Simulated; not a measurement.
**Single-point calculation of C2H6ClGa**

The run: single-point calculation of C2H6ClGa. Method and program: RKS PBE0-D4/def2-TZVPP.

The geometry is the product side of a reaction. The reaction was set up to form C2–H4 and to break Ga1–C2 and C3–H4 (atoms counted from 1 in the order of the input); sticks are drawn by distance alone. The geometry comes from this level: PBE0-D4/def2-TZVP.

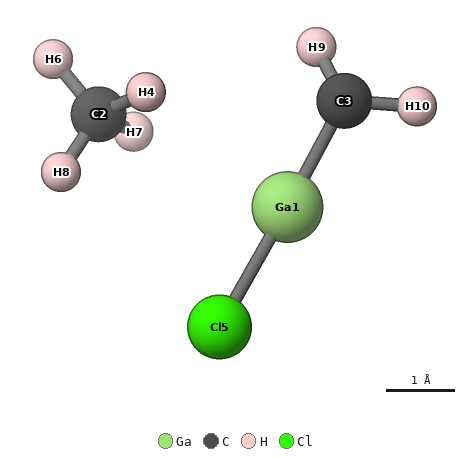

Fig. 1: The structure as given in the input (ball-and-stick view, seen at a tilt; atoms are numbered from 1 in the order of the input). Sticks mark near contacts. Bond lengths as drawn: Cl–Ga 2.11 Å, C–Ga 1.82 Å and C–H 1.09 Å.

Input file
```yaml
crystal:
  periodic: [false, false, false]
  atoms:
    - {symbol: Ga, position_ang: [-0.903473, 0.242650, -1.298454]}
    - {symbol: C, position_ang: [1.069023, 0.597015, 1.138602]}
    - {symbol: C, position_ang: [-1.234627, -1.497550, -0.891711]}
    - {symbol: H, position_ang: [0.135576, 0.039943, 1.250576]}
    - {symbol: Cl, position_ang: [-1.155336, 2.339923, -1.306351]}
    - {symbol: H, position_ang: [1.760489, 0.258959, 1.910065]}
    - {symbol: H, position_ang: [1.526476, 0.403495, 0.165123]}
    - {symbol: H, position_ang: [0.882174, 1.663752, 1.250208]}
    - {symbol: H, position_ang: [-0.351858, -2.014736, -0.514626]}
    - {symbol: H, position_ang: [-1.728544, -2.033650, -1.703232]}
basis:
  gaussian: {orbitals: def2-TZVPP}
hamiltonian: {xc: pbe0, dispersion: d4}
output: {orbitals: {seedname: orbitals}}
```

Run on 4 threads of Arm Neoverse V2, 23 GiB of memory available, shared host.

Launched with:
```bash
dft run in.yaml --threads 4 --pin off --events-out ev --progress --plain --max-ram 9574MiB
```

The program's output
```
Functional definition: PBE0
  name "PBE0"
  cite "Adamo & Barone, J. Chem. Phys. 110, 6158 (1999) doi:10.1063/1.478522"
  cite "Perdew, Burke & Ernzerhof, Phys. Rev. Lett. 77, 3865 (1996) doi:10.1103/PhysRevLett.77.3865"
  parent pbe
  parameter a = 0.25
  parameter kappa = 0.804
  parameter beta = 0.06672455060314922
  exchange = (1 - a)*pbe_x(kappa = kappa, mu = beta*pi^2/3) + a*exact_x
  correlation = pbe_c(beta = beta)
1452 factors; their error is unknown
mean field evaluation 1: about -67044.1494 eV, gradient 8.0e1 eV
mean field evaluation 2: about -67006.6516 eV, gradient 1.2e2 eV
mean field evaluation 4: about -67058.9049 eV, gradient 1.3e1 eV
mean field evaluation 8: about -67059.3010 eV, gradient 1.8e-1 eV
mean field evaluation 16: about -67059.5102 eV, gradient 2.7e-4 eV
mean field -67059.51024102 eV, -2464.3915467890 hartree, gradient 4.9e-5 eV, S^2 0.000000; 0 other end points of the search recorded, 0 dependent functions left out
reference -67059.51027353 eV, -2464.3915479835 hartree; 33, 33 occupied and 203, 203 virtual orbitals, 1452 factors
Total energy: -67059.67447566 eV, -2464.3975823007 hartree
```

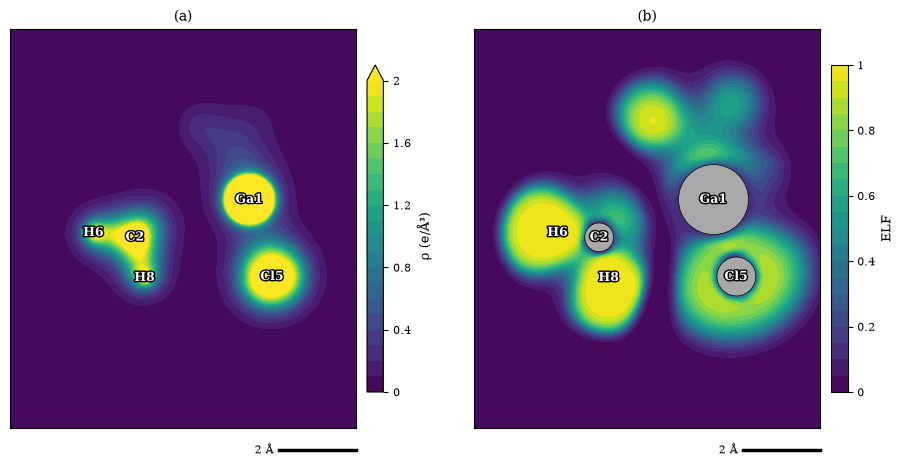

Fig. 2: (a) total electron density; (b) electron localisation function on the plane of atoms H6, C2 and H8. Grey discs, where drawn, cover atomic cores. The section cuts through Ga, C, Cl and H sites. C2···Ga1 (3.16 Å): ρ at the midpoint is about 0.06 e/Å³; the ELF is only about 0.05 between them. Ga–Cl (2.11 Å): ρ at the midpoint is about 0.77 e/Å³; the ELF peaks at about 0.85 in the valence shell of Cl, 0.8 Å from its nucleus, and is about 0.55 at the midpoint.

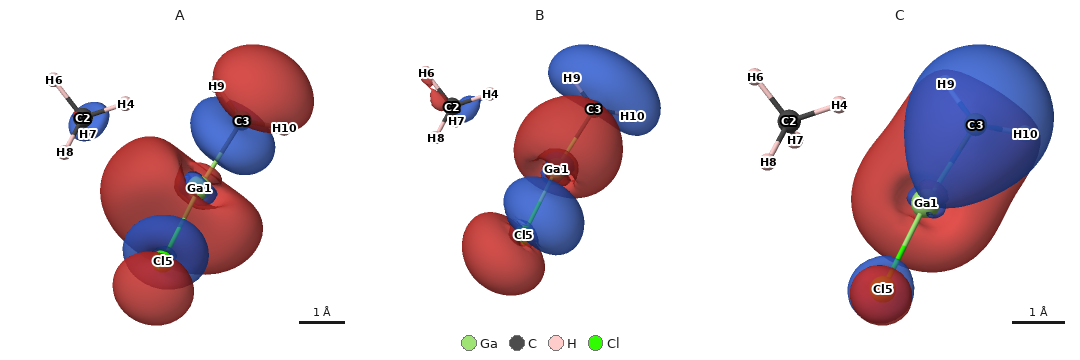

Fig. 3: Three frontier orbitals at ±0.08 Å⁻³ᐟ² (red and blue are the two phases). B is the HOMO−1 (−9.58 eV). It lies mainly on Cl5 (40 %), C3 (30 %) and Ga1 (20 %). C is the HOMO (−6.02 eV). Its weight (Hirshfeld) is mainly on C3 (55 %) and Ga1 (30 %). A is the LUMO (−1.73 eV). By Hirshfeld shares it lies mainly on Ga1 (45 %), C3 (25 %) and Cl5 (15 %). The HOMO–LUMO gap is 4.29 eV between the orbital energies.

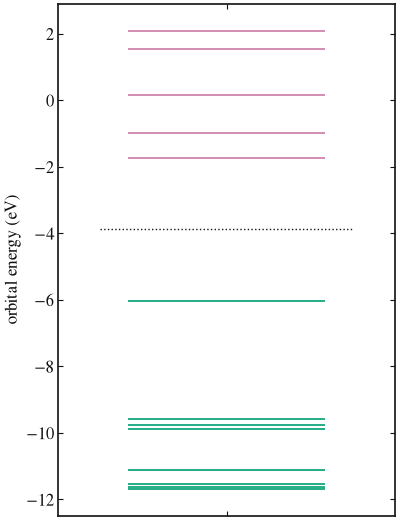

Fig. 4: Orbital energies near the frontier; the dotted line parts filled from empty levels, and levels within 0.02 eV of each other stand side by side. Highest filled −6.02 eV, lowest empty −1.73 eV, 4.29 eV apart.

Summary

| quantity | value |
| --- | --- |
| outcome | converged |
| total energy | −67059.6745 eV |
| mean-field energy | −67059.5103 eV |
| dispersion energy | −0.1642 eV |
| SCF solution under orbital rotations | stable |
| HOMO | −6.02 eV |
| LUMO | −1.73 eV |
| wall time | 3 s (CPU time 11 s) |
| peak memory | 0.63 GiB |
